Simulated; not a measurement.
**Si24H8Cl4O3: geometry relaxation (part 4 of 4)**

Continued. System: Si24H8Cl4O3 (slab, 39 atoms in the cell). Method: DFT PBE+D3(BJ), scalar-relativistic, plane waves, PAW, no spin polarisation; cutoff 420 eV, 2×2×1 k-mesh, Gaussian smearing of 0.05 eV. The structure derives from an entry of the Crystallography Open Database. The input holds or restrains some coordinates. It belongs to a series of runs on one base structure; here: 1 O3 a cell, tilted, over a hollow Cl-Cl site.

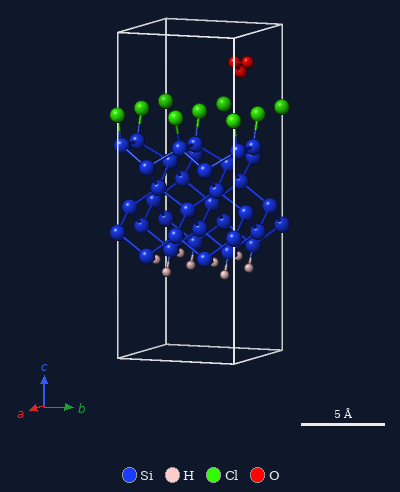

*The geometry at step 24 of the log (ball-and-stick view of the cell of the calculation, with the vacuum cut short, seen slightly off an axis).*

Trajectory as extended XYZ, continued:
```
39
Lattice="7.6672 0.0000 0.0000 0.0000 7.6672 0.0000 0.0000 0.0000 29.3973" Properties=species:S:1:pos:R:3:forces:R:3 step=24 energy=-21407.51845
Si    3.8336    1.9168    8.8314   -0.7865  -0.0001   0.2448
Si    3.8336    5.7504    8.8314   -0.7823   0.0004   0.2452
Si    0.0000    1.9168    8.8314   -0.6447  -0.0007   0.2783
Si    0.0000    5.7504    8.8314   -0.6413   0.0012   0.2787
Si    3.8336    3.8336   10.1868    0.7374  -0.0005  -0.1839
Si    3.8336    0.0000   10.1868    0.7372   0.0001  -0.1837
Si    0.0000    3.8336   10.1868    0.6331   0.0014  -0.2013
Si    0.0000    0.0000   10.1868    0.6337  -0.0017  -0.2010
Si    5.7504    3.8336   11.5421    0.0173   0.0037  -0.5517
Si    5.7504    0.0000   11.5421    0.0196  -0.0047  -0.5524
Si    1.9168    3.8336   11.5421    0.0354   0.0023   0.4102
Si    1.9168    0.0000   11.5421    0.0342  -0.0023   0.4096
Si    5.8055    5.7503   12.8348    0.0001  -0.0001   0.0004
Si    5.8068    1.9167   12.8337   -0.0002  -0.0002   0.0006
Si    1.9671    5.7504   12.9591    0.0001   0.0001  -0.0013
Si    1.9673    1.9167   12.9584    0.0007  -0.0003  -0.0010
Si   -0.0107    5.7509   14.2646   -0.0006  -0.0003   0.0004
Si   -0.0101    1.9163   14.2642   -0.0001   0.0005   0.0014
Si    3.9478    5.7518   14.2610    0.0005   0.0003   0.0003
Si    3.9487    1.9162   14.2582   -0.0003   0.0001   0.0005
Si    7.0172    0.0003   15.4708    0.0003   0.0000  -0.0009
Si    7.0175    3.8332   15.4692   -0.0003   0.0001  -0.0029
Si    4.5849    0.0011   15.4680    0.0007  -0.0020  -0.0042
Si    4.5854    3.8331   15.4629    0.0003   0.0005  -0.0023
H     2.3877    1.9168    8.4416    0.0030  -0.0001   0.0005
H     2.3885    5.7506    8.4401   -0.0009  -0.0002   0.0005
H     6.2136    1.9166    8.4766    0.0022   0.0003  -0.0002
H     6.2144    5.7508    8.4749   -0.0011  -0.0006   0.0004
H     4.5286    1.9166    7.5144   -0.0006   0.0002   0.0034
H     4.5297    5.7504    7.5150    0.0004  -0.0002   0.0027
H     0.6706    1.9167    7.5012   -0.0014   0.0003   0.0045
H     0.6715    5.7505    7.5018    0.0006  -0.0003   0.0027
Cl    7.7096   -0.0041   17.4154   -0.0008  -0.0010   0.0019
Cl    7.7011    3.8335   17.4180    0.0006   0.0005   0.0012
Cl    3.8892    0.0134   17.4141    0.0001   0.0059  -0.0052
Cl    3.8905    3.8253   17.4113    0.0006  -0.0011   0.0013
O     3.4846    6.8307   20.5130   -0.0073   0.0029  -0.0062
O     2.8825    5.7134   20.3833   -0.0003  -0.0187   0.0010
O     1.8195    5.6876   19.6744    0.0102   0.0142   0.0078
```

Summary:

| quantity | value |
| --- | --- |
| outcome | converged under the restraints of the input |
| electrons treated | 150 |
| free energy | −21407.5185 eV |
| vacuum level above the Fermi level, top face | 6.03 eV |
| vacuum level above the Fermi level, bottom face | 4.79 eV |
| Fermi energy | −1.570 eV |
| gap on the k-point mesh | 0.12 eV |
| final volume | 1728.14 Å³ |
| vacuum level above the Fermi level (upper face) | 6.03 eV |
| largest force (length of the vector) at the end, held atoms and coordinates included | 0.824 eV/Å |
| hardware | 4 threads of Intel Xeon (Sapphire Rapids), 32 GiB of memory available, shared host |
| wall time | 8.9 min (CPU time 33 min) |
| peak memory | 4.3 GiB |

Remarks:

Warnings of the run: the exchange-correlation potential is rough where the density is thin.
